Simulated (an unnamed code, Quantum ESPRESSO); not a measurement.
# KMgH3 (Pm-3m): what goes wrong in a phonon run

Wanted: the program's answer to mistakes in the inputs for KMgH3 (Pm-3m).

Method: DFT LDA, scalar-relativistic, plane waves, GBRV ultrasoft pseudopotentials, in Quantum ESPRESSO 7.5.

## 1. The starting structure

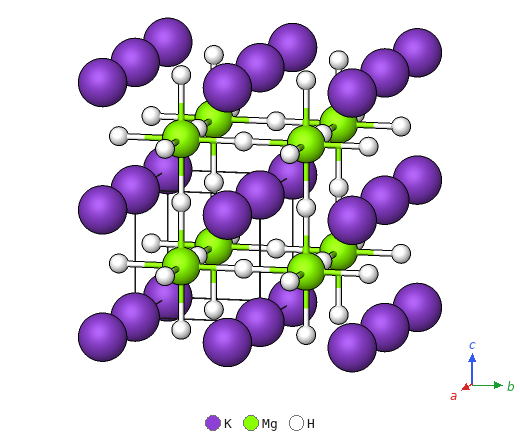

Start, viewed slightly off an axis; potassium purple, magnesium green, hydrogen white. 2×2×2 cells are drawn. Some periodic images of atoms are drawn too.

## 2. Ground state

The response is built on this ground state, so it is converged far tighter than an energy would need. With a gap, occupations are fixed, which also allows the response to an electric field.

scf.in reads:

```
&CONTROL
  calculation = 'scf'
  prefix      = 'x'
  outdir      = './tmp'
  pseudo_dir  = './pseudo'
  tprnfor     = .true.
  tstress     = .true.
/
&SYSTEM
  ibrav       = 0
  nat         = 5
  ntyp        = 3
  ecutwfc     = 45.0
  ecutrho     = 270.0
  occupations = 'fixed'
  nbnd        = 13
/
&ELECTRONS
  conv_thr         = 1.0d-12
  mixing_beta      = 0.7
  electron_maxstep = 100
/
ATOMIC_SPECIES
 K      39.0983  K.upf
 Mg     24.3050  Mg.upf
 H       1.0080  H.upf
CELL_PARAMETERS angstrom
     3.905987419    0.000000000    0.000000000
     0.000000000    3.905987419    0.000000000
     0.000000000    0.000000000    3.905987419
ATOMIC_POSITIONS crystal
 K      0.000000000   0.000000000   0.000000000
 Mg     0.500000000   0.500000000   0.500000000
 H      0.000000000   0.500000000   0.500000000
 H      0.500000000   0.000000000   0.500000000
 H      0.500000000   0.500000000   0.000000000
K_POINTS automatic
 6 6 6 0 0 0
```

Started as:

```sh
$ OMP_NUM_THREADS=1 mpirun -n 4 pw.x -nk 4 -in scf.in > scf.out
```

Output:

```text
[banners, grids, parts of the stress and lines that vanish by symmetry left out]
Program PWSCF v.7.5
     Message from routine setup:
     using ibrav=0 with symmetry is DISCOURAGED, use correct ibrav instead
[...]
kinetic-energy cutoff     =      45.0000  Ry
     charge density cutoff     =     270.0000  Ry
     scf convergence threshold =      1.0E-12
[...]
Exchange-correlation=  SLA  PZ   NOGX NOGC
                           (   1   1   0   0   0   0   0)
[...]
48 Sym. Ops., with inversion, found
[...]
number of k points=    20
[...]
End of self-consistent calculation
[...]
highest occupied, lowest unoccupied level (ev):     3.5808    5.9375
!    total energy              =    -185.59070026 Ry
[...]
convergence has been achieved in  15 iterations
[...]
atom    1 type  1   force =     0.00000000    0.00000000    0.00000000
     atom    2 type  2   force =     0.00000000    0.00000000    0.00000000
     atom    3 type  3   force =     0.00000000    0.00000000    0.00000000
     atom    4 type  3   force =     0.00000000    0.00000000    0.00000000
     atom    5 type  3   force =     0.00000000    0.00000000    0.00000000
     Total force =     0.000000     Total SCF correction =     0.000000
[...]
total   stress  (Ry/bohr**3)                   (kbar)     P=       -0.03
[...]
XML data file, charge density, pseudopotentials, collected wavefunctions

   JOB DONE.
```

The job ended after 4.7 s (4 MPI ranks of Arm Neoverse V2, shared host).

Numbers from this step:

```yaml
volume_per_atom: 11.92 Å³
pressure: -0.003000 GPa
gap_on_the_k_mesh: 2.357 eV
```

The cell stands at -0.0030 GPa, close enough for phonons.

## 3. Linear response on the mesh

Linear response treats each wavevector in the unit cell, with no supercell; the 2×2×2 mesh fixes the range of the force constants to be had.

ph.in reads:

```
phonons
&INPUTPH
  prefix = 'x'
  outdir = './tmp'
  fildyn = 'x.dyn'
  tr2_ph = 1.0d-18
  epsil  = .true.
  ldisp  = .true.
  nq1    = 2
  nq2    = 2
  nq3    = 2
/
```

Started as:

```sh
$ OMP_NUM_THREADS=1 mpirun -n 4 ph.x -nk 4 -in ph.in > ph.out
```

Output:

```text
[banners, grids, parts of the stress and lines that vanish by symmetry left out]
[banner, memory and clock lines left out]
Program PHONON v.7.5

[...]
Exchange-correlation= PZ
                           (   1   1   0   0   0   0   0)
[...]
(   4 q-points):
[...]
kinetic-energy cut-off    =      45.0000  Ry
     charge density cut-off    =     270.0000  Ry
     convergence threshold     =      1.0E-18
[...]
Exchange-correlation= PZ
                           (   1   1   0   0   0   0   0)
[...]
q = (   0.0000000   0.0000000   0.0000000 )
     49 Sym.Ops. (with q -> -q+G )
     G cutoff =  372.6177  (  30095 G-vectors)     FFT grid: ( 40, 40, 40)
     G cutoff =  248.4118  (  16375 G-vectors)  smooth grid: ( 32, 32, 32)
     number of k points=    20
[...]
Mode symmetry, O_h (m-3m)  point group:
[...]
Dielectric constant
[...]
End of electric fields calculation
          Dielectric constant in cartesian axis
          (       3.808996964       0.000000000       0.000000000 )
          (       0.000000000       3.808996964       0.000000000 )
          (       0.000000000       0.000000000       3.808996964 )
          Effective charges (d Force / dE) in cartesian axis without acoustic sum rule applied (asr)
           atom    1  K     Mean Z*:        0.93969
      Ex  (        0.93969        0.00000        0.00000 )
      Ey  (        0.00000        0.93969        0.00000 )
      Ez  (        0.00000        0.00000        0.93969 )
           atom    2  Mg    Mean Z*:        1.83211
      Ex  (        1.83211        0.00000        0.00000 )
      Ey  (        0.00000        1.83211        0.00000 )
      Ez  (        0.00000        0.00000        1.83211 )
           atom    3  H     Mean Z*:       -0.92606
      Ex  (       -1.17635        0.00000        0.00000 )
      Ey  (        0.00000       -0.80092        0.00000 )
      Ez  (        0.00000        0.00000       -0.80092 )
           atom    4  H     Mean Z*:       -0.92606
      Ex  (       -0.80092        0.00000        0.00000 )
      Ey  (        0.00000       -1.17635        0.00000 )
      Ez  (        0.00000        0.00000       -0.80092 )
           atom    5  H     Mean Z*:       -0.92606
      Ex  (       -0.80092        0.00000        0.00000 )
      Ey  (        0.00000       -0.80092        0.00000 )
      Ez  (        0.00000        0.00000       -1.17635 )
          Effective charges Sum: Mean:       -0.00639
[...]
Effective charges (d Force / dE) in cartesian axis with asr applied:
           atom    1  K     Mean Z*:        0.94097
[...]
atom    2  Mg    Mean Z*:        1.83339
[...]
atom    3  H     Mean Z*:       -0.92479
[...]
atom    4  H     Mean Z*:       -0.92479
[...]
atom    5  H     Mean Z*:       -0.92479
[...]
Representation #   1 modes #   1   2   3
[...]
End of self-consistent calculation
     Convergence has been achieved
     Representation #   2 modes #   4   5   6
[...]
End of self-consistent calculation
     Convergence has been achieved
     Representation #   3 modes #   7   8   9
[...]
End of self-consistent calculation
     Convergence has been achieved
     Representation #   4 modes #  10  11  12
[...]
End of self-consistent calculation
     Convergence has been achieved
[...]
Convergence has been achieved
[...]
Dielectric constant in cartesian axis
          (       3.808996964       0.000000000       0.000000000 )
          (       0.000000000       3.808996964       0.000000000 )
          (       0.000000000       0.000000000       3.808996964 )
          Effective charges (d Force / dE) in cartesian axis without acoustic sum rule applied (asr)
           atom    1  K     Mean Z*:        0.93969
      Ex  (        0.93969        0.00000        0.00000 )
      Ey  (        0.00000        0.93969        0.00000 )
      Ez  (        0.00000        0.00000        0.93969 )
           atom    2  Mg    Mean Z*:        1.83211
      Ex  (        1.83211        0.00000        0.00000 )
      Ey  (        0.00000        1.83211        0.00000 )
      Ez  (        0.00000        0.00000        1.83211 )
           atom    3  H     Mean Z*:       -0.92606
      Ex  (       -1.17635        0.00000        0.00000 )
      Ey  (        0.00000       -0.80092        0.00000 )
      Ez  (        0.00000        0.00000       -0.80092 )
           atom    4  H     Mean Z*:       -0.92606
      Ex  (       -0.80092        0.00000        0.00000 )
      Ey  (        0.00000       -1.17635        0.00000 )
      Ez  (        0.00000        0.00000       -0.80092 )
           atom    5  H     Mean Z*:       -0.92606
      Ex  (       -0.80092        0.00000        0.00000 )
      Ey  (        0.00000       -0.80092        0.00000 )
      Ez  (        0.00000        0.00000       -1.17635 )
          Effective charges Sum: Mean:       -0.00639
[...]
Effective charges (d Force / dE) in cartesian axis with asr applied:
           atom    1  K     Mean Z*:        0.94097
[...]
atom    2  Mg    Mean Z*:        1.83339
[...]
atom    3  H     Mean Z*:       -0.92479
[...]
atom    4  H     Mean Z*:       -0.92479
[...]
atom    5  H     Mean Z*:       -0.92479
[...]
Effective charges (d P / du) in cartesian axis
[...]
q = (    0.000000000   0.000000000   0.000000000 )
[...]
freq (    1) =      -0.372037 [THz] =     -12.409804 [cm-1]
     freq (    2) =      -0.372037 [THz] =     -12.409804 [cm-1]
     freq (    3) =      -0.372037 [THz] =     -12.409804 [cm-1]
     freq (    4) =       5.925503 [THz] =     197.653500 [cm-1]
     freq (    5) =       5.925503 [THz] =     197.653500 [cm-1]
     freq (    6) =       5.925503 [THz] =     197.653500 [cm-1]
     freq (    7) =      17.969460 [THz] =     599.396676 [cm-1]
     freq (    8) =      17.969460 [THz] =     599.396676 [cm-1]
     freq (    9) =      17.969460 [THz] =     599.396676 [cm-1]
     freq (   10) =      19.202496 [THz] =     640.526322 [cm-1]
     freq (   11) =      19.202496 [THz] =     640.526322 [cm-1]
     freq (   12) =      19.202496 [THz] =     640.526322 [cm-1]
     freq (   13) =      38.424220 [THz] =    1281.694033 [cm-1]
     freq (   14) =      38.424220 [THz] =    1281.694033 [cm-1]
[...]
Mode symmetry, O_h (m-3m)  point group:
     freq (   1-   3) =        -12.4  [cm-1]   --> T_1u G_15  G_4- I
     freq (   4-   6) =        197.7  [cm-1]   --> T_1u G_15  G_4- I
     freq (   7-   9) =        599.4  [cm-1]   --> T_1u G_15  G_4- I
     freq (  10-  12) =        640.5  [cm-1]   --> T_2u G_25  G_5-
     freq (  13-  15) =       1281.7  [cm-1]   --> T_1u G_15  G_4- I
[...]
Mode symmetry, D_4h(4/mmm) point group:
[...]
Representation #   1 mode #   1
[...]
Convergence has been achieved
     Representation #   2 mode #   2
[...]
Convergence has been achieved
     Representation #   3 mode #   3
[...]
Convergence has been achieved
     Representation #   4 modes #   4   5
[...]
Convergence has been achieved
     Representation #   5 modes #   6   7
[...]
Convergence has been achieved
     Representation #   6 modes #   8   9
[...]
Convergence has been achieved
     Representation #   7 mode #  10
[...]
Convergence has been achieved
[...]
Convergence has been achieved
     Representation #   9 modes #  12  13
[...]
Convergence has been achieved
[...]
q = (    0.000000000   0.000000000  -0.500000000 )
[...]
Mode symmetry, D_4h(4/mmm) point group:
     freq (   1-   2) =        131.4  [cm-1]   --> E_u  X_5' M_5'
     freq (   3-   3) =        163.8  [cm-1]   --> A_2u X_4' M_4'
     freq (   4-   5) =        183.4  [cm-1]   --> E_g  X_5  M_5
     freq (   6-   6) =        261.6  [cm-1]   --> A_1g X_1  M_1
     freq (   7-   8) =        635.8  [cm-1]   --> E_g  X_5  M_5
     freq (   9-  10) =        649.0  [cm-1]   --> E_u  X_5' M_5'
     freq (  11-  11) =        678.6  [cm-1]   --> B_1g X_2  M_2
     freq (  12-  12) =        847.8  [cm-1]   --> A_1g X_1  M_1
     freq (  13-  14) =       1274.5  [cm-1]   --> E_g  X_5  M_5
     freq (  15-  15) =       1365.9  [cm-1]   --> A_2u X_4' M_4'
[...]
Mode symmetry, D_4h(4/mmm) point group:
[...]
Representation #   8 mode #   9
[...]
Convergence has been achieved
     Representation #  11 modes #  14  15
[...]
Convergence has been achieved
[...]
q = (    0.000000000  -0.500000000  -0.500000000 )
[...]
Mode symmetry, D_4h(4/mmm) point group:
     freq (   1-   1) =        128.2  [cm-1]   --> A_2u X_4' M_4'
     freq (   2-   3) =        131.8  [cm-1]   --> E_u  X_5' M_5'
     freq (   4-   4) =        206.9  [cm-1]   --> B_1u X_2' M_2'
     freq (   5-   6) =        291.9  [cm-1]   --> E_u  X_5' M_5'
     freq (   7-   7) =        440.4  [cm-1]   --> B_1g X_2  M_2
     freq (   8-   9) =        673.6  [cm-1]   --> E_g  X_5  M_5
     freq (  10-  11) =        711.5  [cm-1]   --> E_u  X_5' M_5'
     freq (  12-  12) =        844.0  [cm-1]   --> A_1g X_1  M_1
     freq (  13-  13) =       1106.5  [cm-1]   --> A_2g X_4  M_4
     freq (  14-  14) =       1270.8  [cm-1]   --> B_1u X_2' M_2'
     freq (  15-  15) =       1428.2  [cm-1]   --> B_2g X_3  M_3
[...]
Mode symmetry, O_h (m-3m)  point group:
[...]
Convergence has been achieved
     Representation #   2 mode #   4
[...]
Convergence has been achieved
     Representation #   3 modes #   5   6
[...]
Convergence has been achieved
[...]
Convergence has been achieved
     Representation #   5 modes #  10  11  12
[...]
End of self-consistent calculation
     Convergence has been achieved
     Representation #   6 modes #  13  14  15
[...]
End of self-consistent calculation
     Convergence has been achieved
[...]
q = (   -0.500000000  -0.500000000  -0.500000000 )
[...]
freq (    8) =      12.119967 [THz] =     404.278573 [cm-1]
     freq (    9) =      12.119967 [THz] =     404.278573 [cm-1]
     freq (   10) =      24.076561 [THz] =     803.107623 [cm-1]
     freq (   11) =      24.076561 [THz] =     803.107623 [cm-1]
     freq (   12) =      24.076561 [THz] =     803.107623 [cm-1]
     freq (   13) =      33.676113 [THz] =    1123.314206 [cm-1]
     freq (   14) =      33.676113 [THz] =    1123.314206 [cm-1]
     freq (   15) =      44.051884 [THz] =    1469.412697 [cm-1]
[...]
Mode symmetry, O_h (m-3m)  point group:
     freq (   1-   3) =        149.7  [cm-1]   --> T_1u G_15  G_4-
     freq (   4-   6) =        310.0  [cm-1]   --> T_2g G_25' G_5+
     freq (   7-   9) =        404.3  [cm-1]   --> T_2u G_25  G_5-
     freq (  10-  12) =        803.1  [cm-1]   --> T_1u G_15  G_4-
     freq (  13-  14) =       1123.3  [cm-1]   --> E_u  G_12' G_3-
     freq (  15-  15) =       1469.4  [cm-1]   --> A_2u G_2'  G_2-
```

Run time: 7.9 min. Hardware: 4 MPI ranks; 32 min of CPU time.

Numbers from this step:

```
miss of the charge sum rule                                        : 0.006390 e
largest acoustic frequency at the zone centre before the sum rule  : -12.41 cm⁻¹
highest optical zone-centre mode (no LO-TO term)                   : 1282 cm⁻¹
lowest optical zone-centre mode                                    : 197.7 cm⁻¹
mean high-frequency dielectric constant                            : 3.809
largest Born charge in size (third of the trace)                   : 1.832 e
lowest mode on the q mesh (acoustic ones at the zone centre apart) : 128.2 cm⁻¹
```

Frequencies (cm⁻¹) at each irreducible wavevector; negative means imaginary. Frequencies by wavevector:

| q (fractions) | star | mode 1 | mode 2 | mode 3 | mode 4 | mode 13 | mode 14 | mode 15 |
| --- | --- | --- | --- | --- | --- | --- | --- | --- |
| 0 0 0 | 1 | -12.41 | -12.41 | -12.41 | 197.7 | 1282 | 1282 | 1282 |
| 0 0 -0.5 | 3 | 131.4 | 131.4 | 163.8 | 183.4 | 1275 | 1275 | 1366 |
| 0 -0.5 -0.5 | 3 | 128.2 | 131.8 | 131.8 | 206.8 | 1106 | 1271 | 1428 |
| -0.5 -0.5 -0.5 | 1 | 149.7 | 149.7 | 149.7 | 310 | 1123 | 1123 | 1469 |

Born charge (rows field, columns displacement), before the sum rule (e), principal values of the symmetric part by kind of site:

| atom | atoms with these values | low | middle | high | mean |
| --- | --- | --- | --- | --- | --- |
| K1 | 1 | 0.94 | 0.94 | 0.94 | 0.94 |
| Mg2 | 1 | 1.83 | 1.83 | 1.83 | 1.83 |
| H3 | 3 | -1.18 | -0.80 | -0.80 | -0.93 |

In full for H3:

```
-1.18  0.00  0.00
 0.00 -0.80  0.00
 0.00  0.00 -0.80
```

High-frequency dielectric tensor:

```
3.81 0.00 0.00
0.00 3.81 0.00
0.00 0.00 3.81
```

The acoustic modes at Γ come out as far as 12.4 cm⁻¹ from zero, where they should vanish, a sizeable error of basis and grid; the Born charges miss their sum rule by 0.0064 e, which is good.

## 4. Zone-centre response: a prefix that no ground state has

It starts from a fresh copy of the ground state of step 2.

ph.in reads:

```
phonons
&INPUTPH
  prefix = 'y'
  outdir = './tmp'
  fildyn = 'b.dyn'
  tr2_ph = 1.0d-18
  epsil  = .true.
/
0.000000000000 0.000000000000 0.000000000000
```

Output:

```text
[banner, memory and clock lines left out]
Program PHONON v.7.5

     ./tmp/y.save/
     Message from routine qexsd_readschema :
     xml data file ./tmp/y.save/data-file-schema.xml not found

 %%%%%%%%%%%%%%%%%%%%%%%%%%%%%%%%%%%%%%%%%%%%%%%%%%%%%%%%%%%%%%%%%%%%%%%%%%%%%%
     Error in routine read_xml_file (1):
     fatal error reading xml file
 %%%%%%%%%%%%%%%%%%%%%%%%%%%%%%%%%%%%%%%%%%%%%%%%%%%%%%%%%%%%%%%%%%%%%%%%%%%%%%

     stopping ...
```

Run time: 0.5 s. Hardware: 4 MPI ranks.

The program refused the input: “Error in routine read_xml_file (1): fatal error reading xml file”.

The fault: a prefix that no ground state has.

prefix and outdir have to be those of the pw.x run.

## 5. Zone-centre response: too few response iterations

A fault is put into the input on purpose.

It starts from a fresh copy of the ground state of step 2.

ph.in reads:

```
phonons
&INPUTPH
  prefix   = 'x'
  outdir   = './tmp'
  fildyn   = 'b.dyn'
  tr2_ph   = 1.0d-18
  epsil    = .true.
  niter_ph = 3
/
0.000000000000 0.000000000000 0.000000000000
```

Output:

```text
[banners, grids, parts of the stress and lines that vanish by symmetry left out]
[banner, memory and clock lines left out]
Program PHONON v.7.5

[...]
Exchange-correlation= PZ
                           (   1   1   0   0   0   0   0)
[...]
kinetic-energy cut-off    =      45.0000  Ry
     charge density cut-off    =     270.0000  Ry
     convergence threshold     =      1.0E-18
[...]
Exchange-correlation= PZ
                           (   1   1   0   0   0   0   0)
[...]
q = (   0.0000000   0.0000000   0.0000000 )
     49 Sym.Ops. (with q -> -q+G )
     G cutoff =  372.6177  (  30095 G-vectors)     FFT grid: ( 40, 40, 40)
     G cutoff =  248.4118  (  16375 G-vectors)  smooth grid: ( 32, 32, 32)
     number of k points=    20
[...]
Mode symmetry, O_h (m-3m)  point group:
[...]
Dielectric constant
[...]
End of electric fields calculation
```

Elapsed: 13 s, on 4 MPI ranks.

The run ended with an error.

The fault: too few response iterations.

The loop was cut before tr2_ph was met; niter_ph has to be raised, or the run recovered.

## 6. Outcome

```
A prefix that no ground state has (ph.x) : refused: Error in routine read_xml_file (1): fatal error reading xml file
Too few response iterations (ph.x)       : stopped with an error
```

What this shows: An error message ends the chain for a prefix that no ground state has. With too few response iterations the run ends without a converged result.

[Host names and launcher messages were left out of these logs when they were recorded.]

[Logs are printed without paths, hosts, clocks, repeated set-up lines and the standing remarks that a program may print on its own settings, such as how far it seeks lower states.]

[Hosts, paths, dates, database ids (printed as entryN), source tags and the programs' standing remarks are cut or masked in the printed files.]
